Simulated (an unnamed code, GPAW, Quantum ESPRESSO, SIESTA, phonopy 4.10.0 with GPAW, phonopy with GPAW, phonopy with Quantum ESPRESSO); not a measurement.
# H (I4/mmm): bases and programs for finite displacements, part 2 of 2

Wanted: supercells of H (I4/mmm) of one size, with several sources of forces.

Quantum ESPRESSO 7.5; DFT LDA, scalar-relativistic, plane waves, PseudoDojo norm-conserving pseudopotentials (first level; the others are named where they enter).

So far, highest frequency (cm⁻¹): step 5 (from forces to phonons, Quantum ESPRESSO LDA (own cell)) 4134.

## 9. From forces to phonons, GPAW LDA dzp

Level of this step: DFT LDA, scalar-relativistic, numerical atomic orbitals (dzp), GPAW PAW setups (phonopy 4.10.0 with GPAW).

Input file phonons.py:

```python
import numpy as np
import phonopy

ph = phonopy.load('phonopy_disp.yaml', produce_fc=False, is_nac=False)
f = np.load('forces.npy')
ph.forces = f - f.mean(axis=1, keepdims=True)
ph.produce_force_constants()
ph.symmetrize_force_constants()
ph.run_mesh([2, 2, 2], is_gamma_center=True)
for q, w, x in zip(ph.mesh.qpoints, ph.mesh.weights, ph.mesh.frequencies):
    print('q', np.round(q, 4), 'weight', w, 'THz', np.round(x, 3))
ph.run_mesh([15, 15, 15], is_gamma_center=True)
ph.run_thermal_properties(temperatures=[100, 300], cutoff_frequency=0.05)
for t, F, S, C in zip(*ph.thermal_properties.thermal_properties):
    print(f'T {t:.0f} K  F {F:.3f} kJ/mol  S {S:.3f} J/K/mol  Cv {C:.3f} J/K/mol')
```

Launch:

```
python phonons.py
```

The program printed:

```text
q [0. 0. 0.] weight 1 THz [ -0.     -0.      0.      6.739   6.739 120.139]
q [-0.5  0.   0. ] weight 4 THz [ -7.646  -1.455   3.696   7.922   8.661 120.929]
q [ 0.5 -0.5  0. ] weight 2 THz [ -8.943  -7.359   7.178   8.466  10.144 120.955]
q [-0.5 -0.5  0.5] weight 1 THz [ -8.006  -8.006  -4.465   6.142   6.142 121.924]
T 100 K  F 27.907 kJ/mol  S 6.971 J/K/mol  Cv 12.069 J/K/mol
T 300 K  F 24.303 kJ/mol  S 27.342 J/K/mol  Cv 22.961 J/K/mol
```

Worked out from the results:

| Quantity | Value |
| --- | --- |
| share of modes beyond 3i cm⁻¹ on the dense interpolated mesh | 0.3253 |
| lowest frequency on the path | -298.3 cm⁻¹ |
| highest optical zone-centre mode (no LO-TO term) | 4007 cm⁻¹ |
| lowest optical zone-centre mode | 224.8 cm⁻¹ |
| lowest mode on the q mesh (acoustic ones at the zone centre apart) | -298.3 cm⁻¹ |

No LO-TO term; unit eigenvectors of the mass-weighted matrix. Modes at Γ:

```csv
mode,frequency (cm⁻¹)
1,0.0
2,0.0
3,0.0
4,224.8
5,224.8
6,4007.4
```

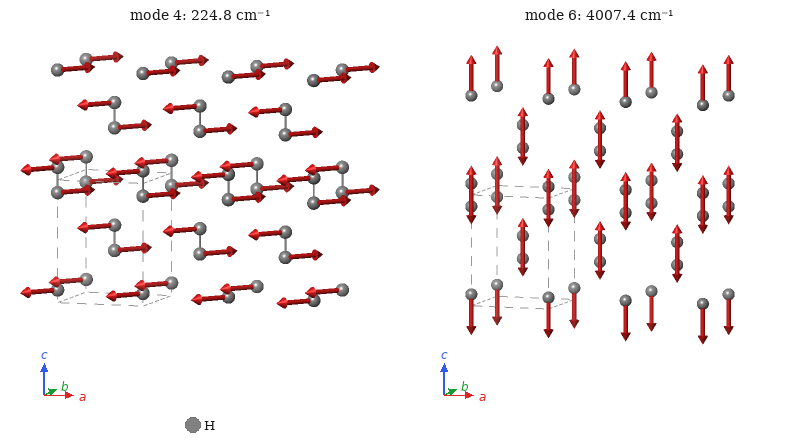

Displacement patterns of modes 4 and 6 at Γ; arrows are exaggerated. Bonds to atoms that aren't drawn are left out. 3×1×2 conventional cells are drawn. Some periodic images of atoms are drawn too.

Frequencies (cm⁻¹) at each irreducible wavevector; negative means imaginary. Frequencies by wavevector:

```csv
q (fractions),star,mode 1,mode 2,mode 3,mode 4,mode 5,mode 6
0 0 0,1,0,0,0,224.8,224.8,4007
-0.5 0 0,4,-255,-48.52,123.3,264.2,288.9,4034
0.5 -0.5 0,2,-298.3,-245.5,239.4,282.4,338.4,4035
-0.5 -0.5 0.5,1,-267.1,-267.1,-148.9,204.9,204.9,4067
```

Phonopy, no LO-TO term. Phonon branches along the path, in cm⁻¹:

```csv
point,branch 1,branch 2,branch 3,branch 4,branch 5,branch 6
Γ,0,0,0,225,225,4007
X,-298,-246,239,282,338,4035
P,-293,40,40,339,339,4032
N,-255,-48,123,264,289,4034
Γ,0,0,0,225,225,4007
M,-267,-267,-149,205,205,4067
S,-264,-209,-132,189,242,4059
jump to S0,-264,-209,-132,189,242,4059
Γ,0,0,0,225,225,4007
jump to X,-298,-246,239,282,338,4035
R,-282,-207,126,221,243,4052
jump to G,-282,-207,126,221,243,4052
M,-267,-267,-149,205,205,4067
```

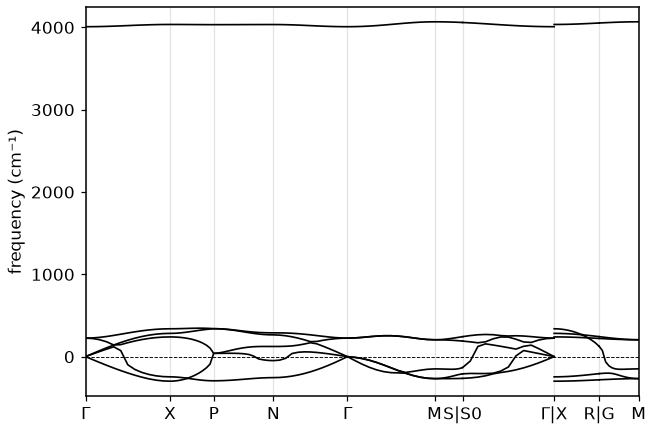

Phonon branches along the path.

The thermal lines of the log leave the imaginary modes out and are not taken as results.

The highest mode goes from 4134 cm⁻¹ in the first level to 4067 cm⁻¹ in the same cell.

## 10. The two compared: Quantum ESPRESSO LDA PseudoDojo 62 (own cell) and GPAW LDA dzp

Modes are matched by rank at each shared wavevector, so modes of unlike symmetry can be paired where their order differs.

Numbers from this step:

```yaml
root_mean_square_difference: 166.0 cm⁻¹
largest_difference: 507.7 cm⁻¹
root_mean_square_difference_on_the_path: 160.4 cm⁻¹
largest_difference_on_the_path: 507.8 cm⁻¹
```

The 12 of 21 modes that differ most. Frequencies side by side:

```csv
q (reciprocal lattice),mode,Quantum ESPRESSO LDA PseudoDojo 62 (own cell) (cm⁻¹),GPAW LDA dzp (cm⁻¹)
0 0 0,6,4076,4007
-0.5 0 0,1,-104.6,-255
-0.5 0 0,2,193,-48.52
-0.5 0 0,3,196.3,123.3
-0.5 0 0,6,4101,4034
0.5 -0.5 0,1,-244.7,-298.3
0.5 -0.5 0,2,262.3,-245.5
0.5 -0.5 0,6,4101,4035
-0.5 -0.5 0.5,3,272.5,-148.9
-0.5 -0.5 0.5,4,272.5,204.9
-0.5 -0.5 0.5,5,344.6,204.9
-0.5 -0.5 0.5,6,4134,4067
```

Lines: Quantum ESPRESSO LDA PseudoDojo 62 (own cell). Phonon branches along the path, in cm⁻¹:

```csv
point,branch 1,branch 2,branch 3,branch 4,branch 5,branch 6
Γ,0,0,0,172,172,4076
X,-245,262,272,294,333,4101
P,100,100,273,341,341,4098
N,-105,193,196,251,338,4101
Γ,0,0,0,172,172,4076
M,-232,-232,272,272,345,4134
S,-233,-146,256,296,328,4126
S0,-233,-146,256,296,328,4126
Γ,0,0,0,172,172,4076
X,-245,262,272,294,333,4101
R,-238,92,268,302,316,4119
G,-238,92,268,302,316,4119
M,-232,-232,272,272,345,4134
```

The same for GPAW LDA dzp:

(Unchanged from step 9.)

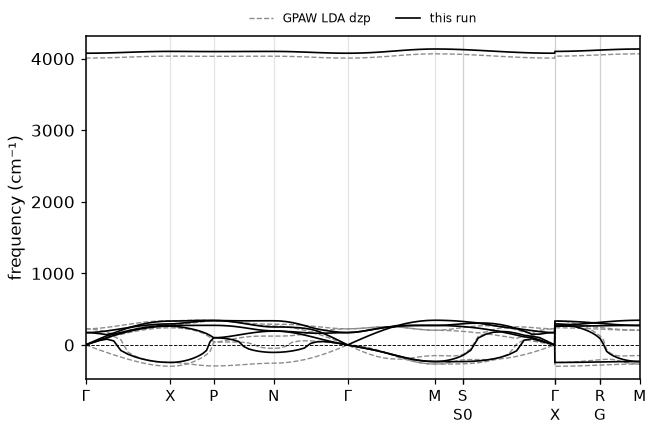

Phonon branches along the path; dashed: GPAW LDA dzp.

Differences on the mesh leave out the acoustic modes at Γ and count each listed wavevector once.

The largest difference on the solved modes is 507.7 cm⁻¹, 12 % of the first level's highest frequency, between 262 and 245i cm⁻¹ as paired by rank.

## 11. All levels side by side

Results are set side by side.

No LO-TO term in any row. Ladder, by row:

```csv
level,volume (Å³/atom),highest (cm⁻¹),mean of the real modes (cm⁻¹),"deepest imaginary point, path included (cm⁻¹; 0: none)",zero-point energy (eV/cell),supercell
Quantum ESPRESSO LDA PseudoDojo 62 (own cell),7.607,4134,1010,-244.7,–,2x2x2
GPAW LDA dzp,7.607,4067,1163,-298.3,–,2x2x2
```

The highest mode spans 4067.0 to 4134.4 cm⁻¹ over the rows.

## 12. What came out

```
space group after relaxation                                                     : I4/mmm
highest optical zone-centre mode (no LO-TO term) (first level)                   : 4076 cm⁻¹
lowest mode on the q mesh (acoustic ones at the zone centre apart) (first level) : -244.7 cm⁻¹
highest frequency, Quantum ESPRESSO LDA PseudoDojo 62 (own cell)                 : 4134 cm⁻¹
highest frequency, GPAW LDA dzp                                                  : 4067 cm⁻¹
```

In the first level's cell, GPAW LDA dzp misses Quantum ESPRESSO LDA PseudoDojo 62 by 4.0 % of its highest frequency (root mean square). With Quantum ESPRESSO LDA, H is unstable, with a mode at 245i cm⁻¹, and its spectrum reaches 4134 cm⁻¹. Imaginary modes count as negative numbers here; near zero a small change of the force constants moves a frequency far, so these shares overstate differences in soft modes and another measure could rank the levels otherwise. Where modes are paired by rank, a crossing of modes can hide larger changes than these shares show. The relaxed volume lies over 12 % from the listed cell, so the listed entry may be faulty or another phase. No phonons were obtained from SIESTA LDA SZ. These are harmonic frequencies at zero temperature: anharmonic shifts and linewidths and thermal expansion are left out. The unnamed code's run uses PAW files made for PBE under another functional. The q mesh stands for a supercell only 5.5 Å across, so branches between the solved wavevectors are rough. The structure comes from a database and need not be the phase that is stable at ambient conditions.

Measured cost of this study's runs, whether or not they are used above (LDA, H), on shared hosts:

| program | run | atoms | k-mesh | cutoff | basis | supercell | hardware | wall time |
| --- | --- | --- | --- | --- | --- | --- | --- | --- |
| unnamed code | SCF | 2 | 8×8×8 | 420 eV | – | – | 4 threads of Intel Xeon Platinum 8259CL at 2.50GHz (Skylake/Cascade Lake) | 0.37 s |

[Host names and launcher messages were left out of these logs when they were recorded.]

[Logs are printed without paths, hosts, clocks, repeated set-up lines and the standing remarks that a program may print on its own settings, such as how far it seeks lower states.]

[Hosts, paths, dates, database ids (printed as entryN), source tags and the programs' standing remarks are cut or masked in the printed files.]
